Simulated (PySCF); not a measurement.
# From one method to the next for LiI

Aim: see what other levels and later steps give for LiI.

Computed with PySCF 2.14.0. Level: each script names its method and basis.

5 further runs of the same task are left out: 1 for a known fault of the program, 4 that didn't finish.

## Step 1: Starting geometry

LiI: 2 atoms, charge 0, spin multiplicity 1.

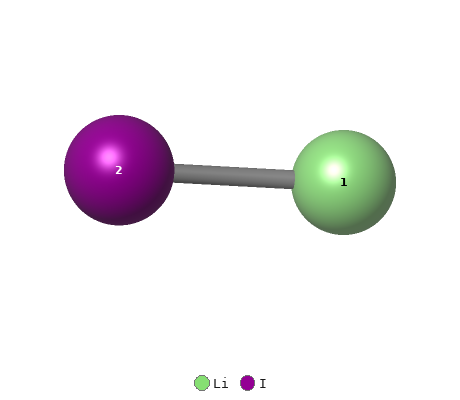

Start geometry, drawn with lithium green, iodine purple; atoms are numbered from 1 in the order of the file.

## Step 2: The run that the others are compared with

File input.py:

```python
from pyscf import gto, scf

mol = gto.M(
    atom='Li 0 0 0; I 0 0 2.413',
    basis='lanl2dz',
    ecp={'I': 'lanl2dz'},
    charge=0,
    spin=0,
    symmetry=True,
    verbose=4,
)
mf = scf.RHF(mol)
mf.kernel()
mf.mulliken_pop()
mf.dip_moment()
print('orbital energies (hartree):', mf.mo_energy[..., max(0, mol.nelec[1]-3):mol.nelec[0]+3].round(4))
```

Launch:

```console
OMP_NUM_THREADS=1 python input.py
```

The program printed (excerpt; [...] marks lines left out):

```text
[lines on the frontier levels of each cycle are left out]
PySCF version 2.14.0

[INPUT] verbose = 4
[INPUT] num. atoms = 2
[INPUT] num. electrons = 10
[INPUT] charge = 0
[INPUT] spin (= nelec alpha-beta = 2S) = 0
[INPUT] symmetry True subgroup None
[INPUT] Mole.unit = angstrom
[INPUT] Symbol           X                Y                Z      unit          X                Y                Z       unit  Magmom
[INPUT]  1 Li     0.000000000000   0.000000000000   0.000000000000 AA    0.000000000000   0.000000000000   0.000000000000 Bohr   0.0
[INPUT]  2 I      0.000000000000   0.000000000000   2.413000000000 AA    0.000000000000   0.000000000000   4.559909138575 Bohr   0.0

nuclear repulsion = 4.60535492305015
point group symmetry = Coov
symmetry origin: [0.         0.         4.31562829]
symmetry axis x: [1. 0. 0.]
symmetry axis y: [0. 1. 0.]
symmetry axis z: [0. 0. 1.]
num. orbitals of irrep A1 = 9
num. orbitals of irrep E1x = 4
num. orbitals of irrep E1y = 4
number of shells = 9
number of NR pGTOs = 34
number of NR cGTOs = 17
basis = lanl2dz
ecp = {'I': 'lanl2dz'}

******** <class 'pyscf.scf.hf_symm.SymAdaptedRHF'> ********
method = SymAdaptedRHF
initial guess = minao
damping factor = 0
level_shift factor = 0
DIIS = <class 'pyscf.scf.diis.CDIIS'>
diis_start_cycle = 1
diis_space = 8
diis_damp = 0
SCF conv_tol = 1e-09
SCF conv_tol_grad = None
SCF max_cycles = 50
direct_scf = True
direct_scf_tol = 1e-13
Freeze 0 electrons in irreps []
    10 free electrons in irreps A1 E1x E1y
Set gradient conv threshold to 3.16228e-05
Initial guess from minao.
init E= -15.1487340272501
cycle= 1 E= -18.6722411299948  delta_E= -3.52  |g|= 0.309  |ddm|= 3.23
cycle= 2 E= -18.6847886289692  delta_E= -0.0125  |g|= 0.0289  |ddm|= 0.257
cycle= 3 E= -18.6861044365354  delta_E= -0.00132  |g|= 0.0109  |ddm|= 0.0743
cycle= 4 E= -18.686374999  delta_E= -0.000271  |g|= 0.0017  |ddm|= 0.0467
cycle= 5 E= -18.6863784539362  delta_E= -3.45e-06  |g|= 0.000531  |ddm|= 0.00503
cycle= 6 E= -18.686378917076  delta_E= -4.63e-07  |g|= 6.62e-05  |ddm|= 0.00269
cycle= 7 E= -18.6863789233557  delta_E= -6.28e-09  |g|= 1.59e-05  |ddm|= 0.00026
cycle= 8 E= -18.6863789235253  delta_E= -1.7e-10  |g|= 2.15e-06  |ddm|= 4.64e-05
Extra cycle  E= -18.6863789235286  delta_E= -3.29e-12  |g|= 4.69e-07  |ddm|= 5.67e-06
converged SCF energy = -18.6863789235286
 ** Mulliken pop  **
pop of  0 Li 1s           1.99948
pop of  0 Li 2s           0.22712
pop of  0 Li 3s          -0.01385
pop of  0 Li 2px          0.07573
pop of  0 Li 2py          0.07573
pop of  0 Li 2pz          0.18952
pop of  0 Li 3px          0.00951
pop of  0 Li 3py          0.00951
pop of  0 Li 3pz          0.00586
pop of  1 I 5s            0.71167
pop of  1 I 6s            1.21168
pop of  1 I 5px           0.92889
pop of  1 I 5py           0.92889
pop of  1 I 5pz           0.91719
pop of  1 I 6px           0.98587
pop of  1 I 6py           0.98587
pop of  1 I 6pz           0.75132
 ** Mulliken atomic charges  **
charge of    0Li =      0.42138
charge of    1I =     -0.42138
Dipole moment(X, Y, Z, Debye):  0.00000,  0.00000, -8.14533
orbital energies (hartree): [-0.3476 -0.3189 -0.3189 -0.0161  0.0404  0.0404]
```

Run time: 0.69 s. Hardware: 1 thread of Intel Xeon Platinum 8488C, shared host; peak memory 0.11 GiB.

In short: E(SCF) = -18.686379 Eh, 8 cycles, μ = 8.15 D.

The bond length is a typed value, not an optimised one.

## Step 3: Pbe (RKS)

Run 1 changes functional: none (Hartree–Fock) → pbe; SCF type: RHF → RKS.

input.py, as its differences from that of step 2:

```diff
@@ -1,2 +1,2 @@
-from pyscf import gto, scf
+from pyscf import gto, dft
 
@@ -11,3 +11,3 @@
 )
-mf = scf.RHF(mol)
+mf = dft.RKS(mol, xc='pbe')
 mf.kernel()
```

Launch:

```console
OMP_NUM_THREADS=1 python input.py
```

The program printed:

```text
[... 28 set-up lines left out, the same as in an earlier log ...]
******** <class 'pyscf.dft.rks_symm.SymAdaptedRKS'> ********
method = SymAdaptedRKS
[... 12 set-up lines left out, the same as in an earlier log ...]
XC library pyscf.dft.libxc version 7.0.0
    S. Lehtola, C. Steigemann, M. J.T. Oliveira, and M. A.L. Marques.,  SoftwareX 7, 1–5 (2018)
XC functionals = pbe
    J. P. Perdew, K. Burke, and M. Ernzerhof.,  Phys. Rev. Lett. 77, 3865 (1996)
    J. P. Perdew, K. Burke, and M. Ernzerhof.,  Phys. Rev. Lett. 78, 1396 (1997)
    J. P. Perdew, K. Burke, and M. Ernzerhof.,  Phys. Rev. Lett. 77, 3865 (1996)
    J. P. Perdew, K. Burke, and M. Ernzerhof.,  Phys. Rev. Lett. 78, 1396 (1997)
radial grids:
    Treutler-Ahlrichs [JCP 102, 346 (1995); DOI:10.1063/1.469408] (M4) radial grids
[... 1 set-up line left out, the same as in an earlier log ...]
becke partition: Becke, JCP 88, 2547 (1988); DOI:10.1063/1.454033
pruning grids: <function nwchem_prune>
grids dens level: 3
symmetrized grids: True
atomic radii adjust function: <function treutler_atomic_radii_adjust>
small_rho_cutoff = 0
[... 4 set-up lines left out, the same as in an earlier log ...]
tot grids = 35680
init E= -15.6577772470752
HOMO (E1y) = -0.0961295839026182  LUMO (A1) = -0.0705388594413006  gap/eV = 0.69636
cycle= 1 E= -18.5243769824322  delta_E= -2.87  |g|= 0.854  |ddm|= 3.62
HOMO (E1y) = -0.518645560163776  LUMO (A1) = -0.0756546132308529  gap/eV = 12.05440
cycle= 2 E= -18.73353230891  delta_E= -0.209  |g|= 0.56  |ddm|= 2.15
HOMO (E1y) = -0.213258859117581  LUMO (A1) = -0.0692041740393106  gap/eV = 3.91993
cycle= 3 E= -18.9486315276973  delta_E= -0.215  |g|= 0.0401  |ddm|= 1.25
HOMO (E1y) = -0.196672201726397  LUMO (A1) = -0.0844320213936054  gap/eV = 3.05421
cycle= 4 E= -18.9504819303847  delta_E= -0.00185  |g|= 0.0107  |ddm|= 0.193
HOMO (E1y) = -0.196833888281061  LUMO (A1) = -0.0828542105635763  gap/eV = 3.10155
cycle= 5 E= -18.9505801507212  delta_E= -9.82e-05  |g|= 0.000668  |ddm|= 0.0414
HOMO (E1y) = -0.197081335045454  LUMO (A1) = -0.0830408257452597  gap/eV = 3.10320
cycle= 6 E= -18.9505803703236  delta_E= -2.2e-07  |g|= 0.0001  |ddm|= 0.00127
HOMO (E1y) = -0.197111821912401  LUMO (A1) = -0.083057442197678  gap/eV = 3.10358
cycle= 7 E= -18.9505803765829  delta_E= -6.26e-09  |g|= 7.77e-06  |ddm|= 0.000206
HOMO (E1y) = -0.197113962428526  LUMO (A1) = -0.0830575200306354  gap/eV = 3.10363
cycle= 8 E= -18.9505803766242  delta_E= -4.13e-11  |g|= 1e-07  |ddm|= 1.61e-05
HOMO (E1y) = -0.19711402151463  LUMO (A1) = -0.0830575020774176  gap/eV = 3.10364
Extra cycle  E= -18.9505803766242  delta_E= -1.42e-14  |g|= 1.25e-07  |ddm|= 4.75e-07
converged SCF energy = -18.9505803766242
 ** Mulliken pop  **
pop of  0 Li 1s           1.99639
pop of  0 Li 2s           0.24443
pop of  0 Li 3s          -0.02084
pop of  0 Li 2px          0.10363
pop of  0 Li 2py          0.10363
pop of  0 Li 2pz          0.17200
pop of  0 Li 3px          0.01112
pop of  0 Li 3py          0.01112
pop of  0 Li 3pz         -0.00043
pop of  1 I 5s            0.73369
pop of  1 I 6s            1.24018
pop of  1 I 5px           0.93766
pop of  1 I 5py           0.93766
pop of  1 I 5pz           0.91394
pop of  1 I 6px           0.94759
pop of  1 I 6py           0.94759
pop of  1 I 6pz           0.72064
 ** Mulliken atomic charges  **
charge of    0Li =      0.37894
charge of    1I =     -0.37894
Dipole moment(X, Y, Z, Debye):  0.00000,  0.00000, -7.24063
orbital energies (hartree): [-0.2262 -0.1971 -0.1971 -0.0831 -0.0239 -0.0239]
```

Run time: 0.87 s. Hardware: 1 thread of Intel Xeon Platinum 8488C, shared host; peak memory 0.13 GiB.

Result: E(SCF) = -18.950580 Eh, 8 cycles, μ = 7.24 D.

## Step 4: SCF alone

Run 2 changes step after the SCF: analyze → none.

input.py, as its differences from that of step 2:

```diff
@@ -13,3 +13,2 @@
 mf.kernel()
-mf.mulliken_pop()
 mf.dip_moment()
```

Launch:

```console
OMP_NUM_THREADS=1 python input.py
```

The program printed (excerpt; [...] marks lines left out):

```text
[lines on the frontier levels of each cycle are left out]
[... 46 set-up lines left out, the same as in an earlier log ...]
init E= -15.1487340272501
cycle= 1 E= -18.6722411299948  delta_E= -3.52  |g|= 0.309  |ddm|= 3.23
cycle= 2 E= -18.6847886289692  delta_E= -0.0125  |g|= 0.0289  |ddm|= 0.257
cycle= 3 E= -18.6861044365354  delta_E= -0.00132  |g|= 0.0109  |ddm|= 0.0743
cycle= 4 E= -18.686374999  delta_E= -0.000271  |g|= 0.0017  |ddm|= 0.0467
cycle= 5 E= -18.6863784539362  delta_E= -3.45e-06  |g|= 0.000531  |ddm|= 0.00503
cycle= 6 E= -18.686378917076  delta_E= -4.63e-07  |g|= 6.62e-05  |ddm|= 0.00269
cycle= 7 E= -18.6863789233557  delta_E= -6.28e-09  |g|= 1.59e-05  |ddm|= 0.00026
cycle= 8 E= -18.6863789235253  delta_E= -1.7e-10  |g|= 2.15e-06  |ddm|= 4.64e-05
Extra cycle  E= -18.6863789235286  delta_E= -3.29e-12  |g|= 4.69e-07  |ddm|= 5.67e-06
converged SCF energy = -18.6863789235286
Dipole moment(X, Y, Z, Debye):  0.00000,  0.00000, -8.14533
orbital energies (hartree): [-0.3476 -0.3189 -0.3189 -0.0161  0.0404  0.0404]
```

It took 0.59 s on 1 thread of Intel Xeon Platinum 8488C, shared host.

This run: E(SCF) = -18.686379 Eh (no change), 8 cycles, μ = 8.15 D.

## Step 5: Frequency run

Run 3 changes step after the SCF: analyze → frequency.

input.py, as its differences from that of step 2:

```diff
@@ -1,2 +1,3 @@
 from pyscf import gto, scf
+from pyscf.hessian import thermo
 
@@ -13,3 +14,4 @@
 mf.kernel()
-mf.mulliken_pop()
+hess = mf.Hessian().kernel()
+print('wavenumber (cm^-1) =', thermo.harmonic_analysis(mol, hess)['freq_wavenumber'].round(1))
 mf.dip_moment()
```

Launch:

```console
OMP_NUM_THREADS=1 python input.py
```

The program printed (excerpt; [...] marks lines left out):

```text
[lines on the frontier levels of each cycle are left out]
[... 46 set-up lines left out, the same as in an earlier log ...]
init E= -15.1487340272501
cycle= 1 E= -18.6722411299948  delta_E= -3.52  |g|= 0.309  |ddm|= 3.23
cycle= 2 E= -18.6847886289692  delta_E= -0.0125  |g|= 0.0289  |ddm|= 0.257
cycle= 3 E= -18.6861044365354  delta_E= -0.00132  |g|= 0.0109  |ddm|= 0.0743
cycle= 4 E= -18.686374999  delta_E= -0.000271  |g|= 0.0017  |ddm|= 0.0467
cycle= 5 E= -18.6863784539362  delta_E= -3.45e-06  |g|= 0.000531  |ddm|= 0.00503
cycle= 6 E= -18.686378917076  delta_E= -4.63e-07  |g|= 6.62e-05  |ddm|= 0.00269
cycle= 7 E= -18.6863789233557  delta_E= -6.28e-09  |g|= 1.59e-05  |ddm|= 0.00026
cycle= 8 E= -18.6863789235253  delta_E= -1.7e-10  |g|= 2.15e-06  |ddm|= 4.64e-05
Extra cycle  E= -18.6863789235286  delta_E= -3.29e-12  |g|= 4.69e-07  |ddm|= 5.67e-06
converged SCF energy = -18.6863789235286
wavenumber (cm^-1) = [532.8]
Dipole moment(X, Y, Z, Debye):  0.00000,  0.00000, -8.14533
orbital energies (hartree): [-0.3476 -0.3189 -0.3189 -0.0161  0.0404  0.0404]
```

It took 1.5 s on 1 thread of Intel Xeon Platinum 8488C, shared host.

Outcome: E(SCF) = -18.686379 Eh (no change), 8 cycles, μ = 8.15 D, wavenumbers 533 cm⁻¹.

The bond length is a typed value, not an optimised one, so the wavenumber is not that of the minimum.

## Step 6: Slater, (RKS)

Run 4 changes functional: none (Hartree–Fock) → slater,; SCF type: RHF → RKS.

input.py, as its differences from that of step 2:

```diff
@@ -1,2 +1,2 @@
-from pyscf import gto, scf
+from pyscf import gto, dft
 
@@ -11,3 +11,3 @@
 )
-mf = scf.RHF(mol)
+mf = dft.RKS(mol, xc='slater,')
 mf.kernel()
```

Launch:

```console
OMP_NUM_THREADS=1 python input.py
```

The program printed (excerpt; [...] marks lines left out):

```text
[lines on the frontier levels of each cycle are left out]
[... 44 set-up lines left out, the same as in an earlier log ...]
XC functionals = slater,
    P. A. M. Dirac.,  Math. Proc. Cambridge Philos. Soc. 26, 376 (1930)
    F. Bloch.,  Z. Phys. 57, 545 (1929)
[... 14 set-up lines left out, the same as in an earlier log ...]
init E= -14.929330005979
cycle= 1 E= -17.4905815807926  delta_E= -2.56  |g|= 1.17  |ddm|= 3.67
cycle= 2 E= -17.9335236243875  delta_E= -0.443  |g|= 0.714  |ddm|=  2.6
cycle= 3 E= -18.2895085191019  delta_E= -0.356  |g|= 0.0521  |ddm|= 1.67
cycle= 4 E= -18.2929749525158  delta_E= -0.00347  |g|= 0.0247  |ddm|= 0.319
cycle= 5 E= -18.2934847579035  delta_E= -0.00051  |g|= 0.00298  |ddm|= 0.0857
cycle= 6 E= -18.2934899765751  delta_E= -5.22e-06  |g|= 0.000416  |ddm|= 0.00486
cycle= 7 E= -18.2934900928616  delta_E= -1.16e-07  |g|= 2.79e-05  |ddm|= 0.000811
cycle= 8 E= -18.2934900934726  delta_E= -6.11e-10  |g|= 8.25e-07  |ddm|= 5.79e-05
Extra cycle  E= -18.2934900934723  delta_E= 2.63e-13  |g|= 1.01e-06  |ddm|= 3.78e-06
converged SCF energy = -18.2934900934723
 ** Mulliken pop  **
pop of  0 Li 1s           1.99381
pop of  0 Li 2s           0.25044
pop of  0 Li 3s          -0.01434
pop of  0 Li 2px          0.11198
pop of  0 Li 2py          0.11198
pop of  0 Li 2pz          0.17473
pop of  0 Li 3px          0.02359
pop of  0 Li 3py          0.02359
pop of  0 Li 3pz          0.00370
pop of  1 I 5s            0.72762
pop of  1 I 6s            1.23725
pop of  1 I 5px           0.88714
pop of  1 I 5py           0.88714
pop of  1 I 5pz           0.87512
pop of  1 I 6px           0.97729
pop of  1 I 6py           0.97729
pop of  1 I 6pz           0.75168
 ** Mulliken atomic charges  **
charge of    0Li =      0.32052
charge of    1I =     -0.32052
Dipole moment(X, Y, Z, Debye):  0.00000,  0.00000, -6.80712
orbital energies (hartree): [-0.1884 -0.1604 -0.1604 -0.0599 -0.0027 -0.0027]
```

Wall time 0.95 s (1 thread of Intel Xeon Platinum 8488C, shared host).

The functional (slater,) was meant as a poor choice, so the numbers below may not describe LiI as the base run means it. Result: E(SCF) = -18.293490 Eh, 8 cycles, μ = 6.81 D.

## Step 7: All runs together

```tsv
run	E(SCF) (hartree)	from base (eV)	cycles	gap (eV)	SCF dipole (D)	after the SCF
base	-18.686379	0	8	8.24	8.15	n/a
pbe (RKS)	-18.950580	not comparable	8	3.10	7.24	n/a
SCF alone	-18.686379	0.0000	8	8.24	8.15	n/a
frequency run	-18.686379	0.0000	8	8.24	8.15	highest mode 533 cm⁻¹
slater, (RKS) (poor choice)	-18.293490	not comparable	8	2.73	6.81	n/a
```

Wall time on 1 thread of Intel Xeon Platinum 8488C, shared host, start-up included: base 0.69 s; pbe (RKS) 0.87 s; SCF alone 0.59 s; frequency run 1.5 s; slater, (RKS) (poor choice) 0.95 s.

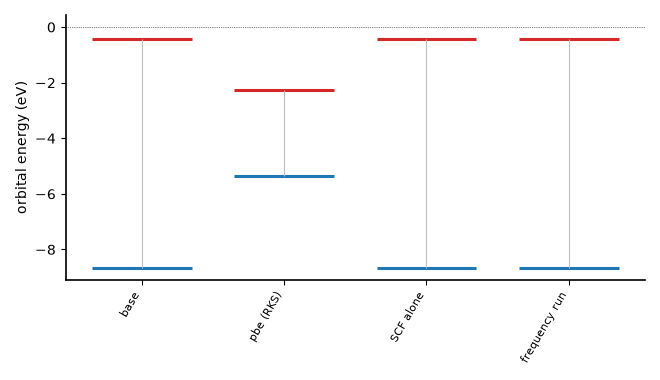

Highest filled (blue) and lowest empty (red) level of each run. Unsound runs are left out.

A lower total energy from another functional means nothing by itself. Rows marked «poor choice» come from settings spoiled on purpose.
